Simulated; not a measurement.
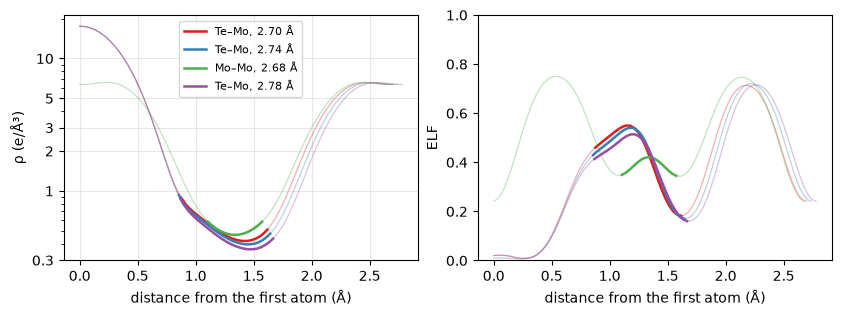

Figure 1: Te$_{4}$Mo$_{3}$. Valence charge density (pseudo) and electron localisation function along straight lines between neighbouring atoms. Thin, pale parts lie inside the atomic spheres.

Space group R-3; computed pressure about 6 GPa in this cell; computed without spin polarisation.

These are results of an electronic-structure code, DFT, PBE, plane-wave PAW, default files, scalar-relativistic, frozen cores, not measurements.

In a PAW calculation such maps are meaningful between the atoms, not at the nuclei.

Q: Compare the contacts.

A: Te–Mo (2.70 Å): the density is about 0.43 e/Å³ at the midpoint; the ELF is about 0.40 at the midpoint.
Te–Mo (2.74 Å): ρ at the midpoint is about 0.41 e/Å³; the ELF is about 0.40 at the midpoint.
Mo–Mo (2.68 Å): ρ at the midpoint is about 0.47 e/Å³; the ELF is about 0.40 at the midpoint.
Te–Mo (2.78 Å): the density is about 0.37 e/Å³ at the midpoint; the ELF is about 0.40 at the midpoint.

Timing: the run behind this (14 atoms in its input) took 61 s of wall time on 4 threads of Intel Xeon Platinum 8375C (Ice Lake), with a peak memory of 1.7 GiB. The host was shared, and the program was a development build.
